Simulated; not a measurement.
Field-gradient calculation of Mg2Cr3GaS8 (part 1 of 2)

System: Mg2Cr3GaS8 (14 atoms in the cell).
Method: DFT, PBE, plane-wave PAW, default files, scalar-relativistic, spin-polarised.

The structure derives from a Materials Project entry. It belongs to a series of runs on one base structure; here: antiparallel start moments. Figures and captions count atoms from 1; the log counts them from 0 in places.

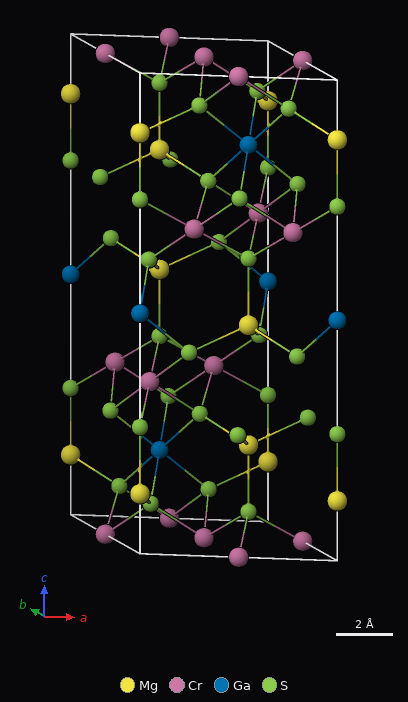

**Figure 1.** The structure as given in the input (ball-and-stick view of the cell 3 times as large as that of the calculation, set on its symmetry axes, seen slightly off an axis).

Summary:

```csv
quantity,value
outcome,converged
space group (tolerance 0.01 Å),R-3m (166)
electrons treated,123
free energy,−24992.8932 eV
Fermi energy,7.405 eV
gap on the k-point mesh,0.92 eV
net moment of the cell,3.00 μB
integrated absolute moment,9.81 μB
pressure,−0.28 GPa
field gradient V_zz (10²¹ V/m²),"Mg 0.0426, Mg 0.0426, Cr −0.80, Cr −0.80, Cr −0.58, Ga −1.11, S −0.67, S −1.43 (the first 8 of 14 sites)"
largest force (length of the vector),0.156 eV/Å
hardware,"1 thread of Arm Neoverse N1, 24 GiB of memory available, shared host"
wall time,6.3 min
peak memory,1.4 GiB
```

Remarks:

The electronic state found may not be the lowest one. Warnings of the run: another magnetic order may lie lower. Semilocal DFT without U tends to delocalise the d electrons of such compounds and to underestimate the gap.

The input:
```yaml
crystal:
  lattice:
    - [3.6227490111, 2.0915951168, 5.9269506288]
    - [-3.6227490111, 2.0915951168, 5.9269506288]
    - [0.0, -4.1831902336, 5.9269506288]
  atoms:
    - { symbol: Mg, position: [0.87553033, 0.87553033, 0.87553033] }
    - { symbol: Mg, position: [0.12446967, 0.12446967, 0.12446967] }
    - { symbol: Cr, position: [0.5, 0.5, 0.0], spin: 3.0 }
    - { symbol: Cr, position: [0.0, 0.5, 0.5], spin: 3.0 }
    - { symbol: Cr, position: [0.5, 0.0, 0.5], spin: -3.0 }
    - { symbol: Ga, position: [0.5, 0.5, 0.5] }
    - { symbol: S, position: [0.73661433, 0.73661433, 0.73661433] }
    - { symbol: S, position: [0.2596325, 0.2596325, 0.712066] }
    - { symbol: S, position: [0.2596325, 0.712066, 0.2596325] }
    - { symbol: S, position: [0.712066, 0.2596325, 0.2596325] }
    - { symbol: S, position: [0.7403675, 0.287934, 0.7403675] }
    - { symbol: S, position: [0.287934, 0.7403675, 0.7403675] }
    - { symbol: S, position: [0.26338567, 0.26338567, 0.26338567] }
    - { symbol: S, position: [0.7403675, 0.7403675, 0.287934] }
magnetization:
  spin_polarized: true
kpoints:
  mp_grid: { grid: [5, 5, 5] }
scf:
  occupations: { method: fermi_dirac, width: 0.02 }
hamiltonian:
  xc: pbe
  pseudopotentials: { kind: paw }
output:
  forces: true
  stress: true
  populations: true
  efg:
    quadrupole_moments_barn: { Mg: 0.1994, Cr: -0.15, Ga: 0.107, S: -0.0694 }
    contact_densities: true
```

Launched with:
```bash
dft run input.yaml --threads 1 --pin off --max-ram 3072MiB --backend cpu --events-out ev --progress --plain --runs-dir out
```

Output:
```
Engine: dft, aarch64-unknown-linux-gnu
Pseudopotentials: kind: paw
Pseudopotential: Mg, paw, valence charge 10, recommended cutoff 420 eV (normal), Mg.paw
Pseudopotential: Cr, paw, valence charge 14, recommended cutoff 420 eV (normal), Cr.paw
Pseudopotential: Ga, paw, valence charge 13, recommended cutoff 420 eV (normal), Ga.paw
Pseudopotential: S, paw, valence charge 6, recommended cutoff 420 eV (normal), S.paw
Functional definition: PBE
  parameter kappa = 0.804
  parameter beta = 0.06672455060314922
  exchange = pbe_x(kappa = kappa, mu = beta*pi^2/3)
  correlation = pbe_c(beta = beta)
Crystal: 14 atoms, lattice volume = 269.463 Å³
Basis set: ecut = 420 eV, 5209 PW (Γ), exchange–correlation on 100×100×100 points (8 copies of the dense FFT grid, shifted against one another)
Bands: 80, of which v1, the nominal top of the filled ones, is band 62 counted from 1 (61 counted from 0)
Symmetry: 4 space group operations
Space group: C2/m (ITA 12), of the structure as read, at distance tolerance 6.5e-5 Å
Magnetic group: BNS 12.58 (UNI 65), of the structure as read, at distance tolerance 6.5e-5 Å
k-points: 39 of 125
Non-local potential: Mg, projectors of the file, l = 0: 3, l = 1: 2, l = 2: 1
Non-local potential: Cr, projectors of the file, l = 0: 3, l = 1: 2, l = 2: 3, l = 3: 1
Non-local potential: Ga, projectors of the file, l = 0: 2, l = 1: 2, l = 2: 3, l = 3: 1
Non-local potential: S, projectors of the file, l = 0: 2, l = 1: 2, l = 2: 2
PAW form: soft (Blöchl's): semilocal exchange-correlation on the pseudo side does not see the compensation charge
PAW one-centre angular grid: Mg, 110 points (default); XC on 64 Gauss nodes
PAW one-centre angular grid: Cr, 590 points (default); XC on 64 Gauss nodes
PAW one-centre angular grid: Ga, 590 points (default); XC on 64 Gauss nodes
PAW one-centre angular grid: S, 110 points (default); XC on 64 Gauss nodes
Initial density: superposition of atomic densities (chi_scale 0.1, normalization cell, long waves kept (reshape's long-wave potential 0.06 eV rms))
Starting moments: Σ|m| = 9 μB on 3 of 14 sites
Initial wavefunctions: pseudopotential atomic-orbital guess
Functional: x = pbe(κ = 0.804, μ = 0.2195149727645171), c = pbe(β = 0.06672455060314922)
SCF iter   1: F=—  HF=-24993.846536 eV  |F-HF|=—  |Δ(HF+E_count)|=         —  Δρ=2.76e-2 (↑2.71e-2 ↓2.76e-2)  dr2=5.37e0  dr2_m=7.06e-1  M=3.000 μB ∫|m|=9.605 μB  β_m=0.30  ethr=3.10e-3  ⟨swp⟩=6.0  Hψ=25823  notcnv=0  defer=84
Mixer restart at iter 1: flushing history
preconditioner: auto → Resta (q_TF=auto, 2.394 Å⁻¹)  ε∞=6.1  [insulator: Δε(μ)=0.860 eV  Ē_g=9.168 eV  σ=0.020 eV  W_gap=1.00  n_scr=58 (ndim 8)  ℏωp=20.6 eV  f_vac=0.000  D(μ)=0.00/eV (n_scr^D=0)  ε∞_Penn≈6.1]
spin=Collinear: Resta preconditioning applied to the charge; magnetization (m = ρ↑ − ρ↓) channel mixes plain (no charge-response kernel on spin).
SCF iter   2: F=—  HF=-24993.235378 eV  |F-HF|=—  |Δ(HF+E_count)|=   6.11e-1  Δρ=2.02e-2 (↑2.02e-2 ↓2.01e-2)  dr2=2.54e0  dr2_m=4.45e-1  M=3.000 μB ∫|m|=9.723 μB  β_m=0.63  ethr=3.10e-3  ⟨swp⟩=2.0  Hψ=7802  notcnv=0  defer=823
SCF iter   3: F=—  HF=-24992.890936 eV  |F-HF|=—  |Δ(HF+E_count)|=   3.44e-1  Δρ=6.62e-3 (↑6.62e-3 ↓6.08e-3)  dr2=3.96e-1  dr2_m=1.13e-2  M=3.000 μB ∫|m|=9.735 μB  β_m=0.56  ethr=2.06e-3  ⟨swp⟩=2.0  Hψ=9042  notcnv=0  defer=823
SCF iter   4: F=—  HF=-24992.878559 eV  |F-HF|=—  |Δ(HF+E_count)|=   1.24e-2  Δρ=1.54e-3 (↑1.54e-3 ↓1.50e-3)  dr2=3.52e-2  dr2_m=1.96e-4  M=3.000 μB ∫|m|=9.828 μB  β_m=0.78  ethr=3.22e-4  ⟨swp⟩=2.9  Hψ=12405  notcnv=0  defer=868
SCF iter   5: F=—  HF=-24992.889393 eV  |F-HF|=—  |Δ(HF+E_count)|=         —  Δρ=6.46e-4 (↑6.20e-4 ↓6.46e-4)  dr2=5.22e-3  dr2_m=9.91e-5  M=3.000 μB ∫|m|=9.811 μB  β_m=0.78  ethr=2.86e-5  ⟨swp⟩=2.0  Hψ=10052  notcnv=0  defer=868
Mixer restart at iter 5: flushing history
SCF iter   6: F=—  HF=-24992.892208 eV  |F-HF|=—  |Δ(HF+E_count)|=   2.82e-3  Δρ=5.61e-4 (↑5.03e-4 ↓5.61e-4)  dr2=3.45e-3  dr2_m=8.80e-5  M=3.000 μB ∫|m|=9.822 μB  β_m=0.68  ethr=4.24e-6  ⟨swp⟩=2.0  Hψ=11209  notcnv=0  defer=868
SCF iter   7: F=—  HF=-24992.892126 eV  |F-HF|=—  |Δ(HF+E_count)|=   8.24e-5  Δρ=2.37e-4 (↑2.25e-4 ↓2.37e-4)  dr2=9.81e-4  dr2_m=1.21e-5  M=3.000 μB ∫|m|=9.813 μB  β_m=0.84  ethr=2.81e-6  ⟨swp⟩=2.0  Hψ=10754  notcnv=0  defer=868
SCF iter   8: F=—  HF=-24992.893268 eV  |F-HF|=—  |Δ(HF+E_count)|=   1.14e-3  Δρ=1.07e-4 (↑8.73e-5 ↓1.07e-4)  dr2=1.22e-4  dr2_m=1.82e-6  M=3.000 μB ∫|m|=9.814 μB  β_m=0.70  ethr=7.98e-7  ⟨swp⟩=2.0  Hψ=9551  notcnv=0  defer=868
SCF iter   9: F=—  HF=-24992.893340 eV  |F-HF|=—  |Δ(HF+E_count)|=   7.20e-5  Δρ=5.05e-5 (↑3.57e-5 ↓5.05e-5)  dr2=2.22e-5  dr2_m=5.22e-7  M=3.000 μB ∫|m|=9.812 μB  β_m=0.75  ethr=9.89e-8  ⟨swp⟩=2.0  Hψ=10172  notcnv=0  defer=868
SCF iter  10: F=—  HF=-24992.893212 eV  |F-HF|=—  |Δ(HF+E_count)|=   1.27e-4  Δρ=1.33e-5 (↑1.33e-5 ↓1.25e-5)  dr2=2.61e-6  dr2_m=1.33e-8  M=3.000 μB ∫|m|=9.813 μB  β_m=0.88  ethr=1.80e-8  ⟨swp⟩=2.0  Hψ=10173  notcnv=0  defer=868
SCF iter  11: F=—  HF=-24992.893214 eV  |F-HF|=—  |Δ(HF+E_count)|=   2.24e-6  Δρ=1.88e-5 (↑1.88e-5 ↓6.45e-6)  dr2=1.57e-6  dr2_m=1.07e-7  M=3.000 μB ∫|m|=9.813 μB  β_m=0.73  ethr=2.12e-9  ⟨swp⟩=2.0  Hψ=10842  notcnv=0  defer=868
SCF iter  12: F=—  HF=-24992.893214 eV  |F-HF|=—  |Δ(HF+E_count)|=   6.15e-8  Δρ=4.16e-6 (↑3.50e-6 ↓4.16e-6)  dr2=1.50e-7  dr2_m=5.45e-9  M=3.000 μB ∫|m|=9.813 μB  β_m=0.84  ethr=1.27e-9  ⟨swp⟩=2.0  Hψ=9982  notcnv=0  defer=868
SCF iter  13: F=—  HF=-24992.893214 eV  |F-HF|=—  |Δ(HF+E_count)|=   1.01e-7  Δρ=1.25e-6 (↑1.25e-6 ↓9.73e-7)  dr2=1.45e-8  dr2_m=2.42e-10  M=3.000 μB ∫|m|=9.813 μB  β_m=0.92  ethr=1.22e-10  ⟨swp⟩=2.0  Hψ=10144  notcnv=0  defer=868
SCF iter  14: F=-24992.893214 eV  HF=-24992.893215 eV  |F-HF|=1.58e-8  |Δ(HF+E_count)|=   2.11e-8  Δρ=1.24e-6 (↑1.24e-6 ↓1.13e-6)  dr2=1.82e-8  dr2_m=2.76e-10  M=3.000 μB ∫|m|=9.813 μB  ethr=1.18e-11  ⟨swp⟩=8.8  Hψ=27828  notcnv=0
SCF 1 converged in 14 iterations: F = -24992.893214 eV  dr2 = 1.82e-8
  greatest PAW one-centre occupation: 1.000 electrons in one spin orbital (limit 2), on the Mg atom at site 1 (counted from 0), in its partial waves of l = 0
```

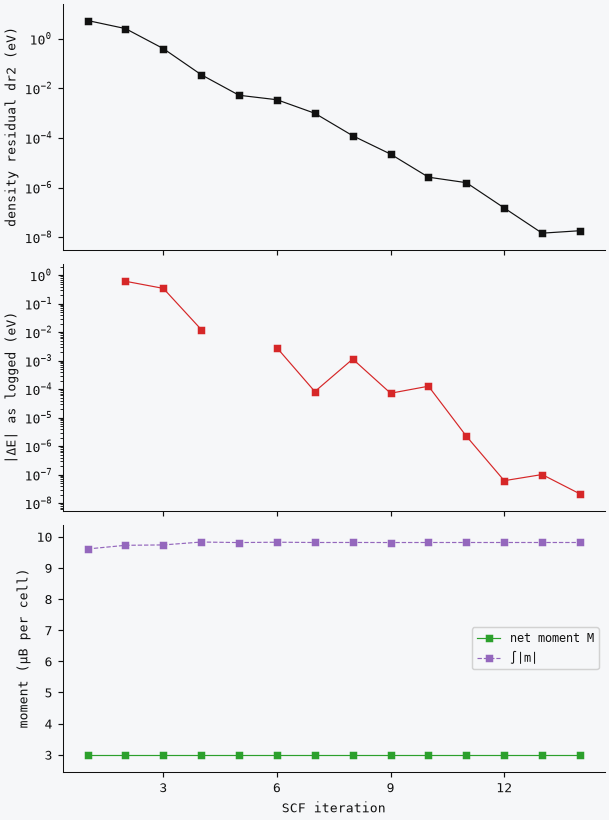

**Figure 2.** Convergence of the self-consistent field: density residual dr2, size of the energy change and magnetic moment against the SCF iteration. The residual falls almost steadily, with no more than small rises. The net moment stays at 3.0 μB per cell.

```
WARN: an SCF from ferromagnetic starting moments (0.00, 0.00, 3.00, 3.00, 3.00, 0.00, 0.00, 0.00, 0.00, 0.00, 0.00, 0.00, 0.00, 0.00 Bohr magnetons, atom by atom) was not made, by what the run has read of turns of its moments that order reads lower: the deck asks for what bars it, or types moments that do (magnetization.spin_polarized, in the input reference, names some of the keys), or the run goes by scf.lower_state_search: light, the default, which as a rule tries one only behind a close that has lost an order of both signs, or on which an open d or half-filled 4f shell of a PAW file has lost a moment that was set nearer to Hund's than to what is left; or, under a Hubbard U, one that names an f shell that the input leaves bare beside given moments, or a larger moment for a shell of low spin that is given one. standard, with a start from the atoms, tries one behind each close (in a relaxation, ahead of its steps or at their end). To set out from that order, type those moments (crystal.atoms[].spin; where shells were raised to Hund's moment, beside crystal.symmetry.detect: false) under scf.lower_state_search: light. The bands of the close that named these starting moments, or of the one ahead of a search that led to it (under cold or Methfessel-Paxton smearing those of the Gaussian ahead of it) read a cost of -50.90 meV for the turn to them, carried on from a small turn (-50.90 by the pairs of d shells alone)
SCF converged after 14 iterations
Magnetization: 3.0000 μB (63.0000 up, 60.0000 down)
Absolute magnetization: 9.8115 μB (∫|ρ↑−ρ↓|, with the PAW one-centre terms)
Spin contamination: 3.0857 ħ² per cell (⟨S²⟩ above its minimum at these occupations)
Per-site moments (μB) at R_I (Å): [(0.003725943767553299, 1.0066899644758551), (0.00372594376755385, 1.006689964475855), (2.6518759166496024, 1.0000942131484667), (2.6518759166496007, 1.0000942131484665), (-2.6032963151579427, 1.0000942131522448), (0.016245685048451565, 1.0202762246752763), (-0.01894398716359802, 1.003794154905861), (0.011327181370363721, 1.0000942131484665), (-0.05642844519970528, 1.0000942131530905), (0.011327181370363598, 1.0000942131484667), (-0.05642844519970531, 1.0000942131530903), (0.01132718137036355, 1.0000942131484667), (-0.01894398716359811, 1.003794154905861), (0.01132718137036378, 1.0000942131484667)]
Free energy (F): -24992.893214 eV
Harris-Foulkes:  -24992.893215 eV  (|F-HF|=1.58e-8)
Internal energy: -24992.893214 eV  (E = F + TS)
E sigma→0 (E₀):  -24992.893214 eV
Fermi energy:    7.404754 eV
--- Per-component energies (eV) ---
  E_band       = -1619.690973
  E_kinetic    = 2147.442850
  E_local      = -13017.833192  (includes V_loc(G=0)·N_el)
  E_nonlocal   = 1089.052997
  E_hartree    = 5381.606069
  E_xc         = -1321.011525
  E_vxc        = -1364.098370  (∫ρ·V_xc dr)
  E_paw        = -10970.687549  (= ΣΔE_a)
  E_vpaw       = -1237.482480  (= ΣTr[D̂ρ^β])
  E_aug_tail   = 0.001081  (compensation charges beyond the density's cutoff)
  E_ewald      = -8301.463945
  E_smearing   = -0.000000  (= −TS)
  E_closure    = -0.000000  (closes the sum)
  Σ components = -24992.893214   (vs F -24992.893214, Δ=0.00e0)
--- Forces (eV/Å), atoms counted from 1 ---
  atom   1  Mg     0.01038736    -0.00599714    -0.03612880
  atom   2  Mg    -0.01038736     0.00599714     0.03612880
  atom   3  Cr    -0.00000000     0.00000000    -0.00000000
  atom   4  Cr    -0.00000000     0.00000000    -0.00000000
  atom   5  Cr    -0.00000000     0.00000000    -0.00000000
  atom   6  Ga     0.00000000     0.00000000     0.00000000
  atom   7  S      0.01801075    -0.01039851     0.15419629
  atom   8  S      0.02852549    -0.01713080     0.00932910
  atom   9  S      0.02335218    -0.01348239    -0.09719500
  atom  10  S      0.02909845    -0.01613840     0.00932910
  atom  11  S     -0.02335218     0.01348239     0.09719500
  atom  12  S     -0.02909845     0.01613840    -0.00932910
  atom  13  S     -0.01801075     0.01039851    -0.15419629
  atom  14  S     -0.02852549     0.01713080    -0.00932910
  max |Σ_I F_I| component: 1.04e-17 eV/Å
--- Stress (GPa, compression-positive) ---
       -0.598236       0.078449       0.219973
        0.078449      -0.507651      -0.127001
        0.219973      -0.127001       0.274037
  P = ⅓ Tr σ = -0.2773 GPa (-2.773 kbar)
```
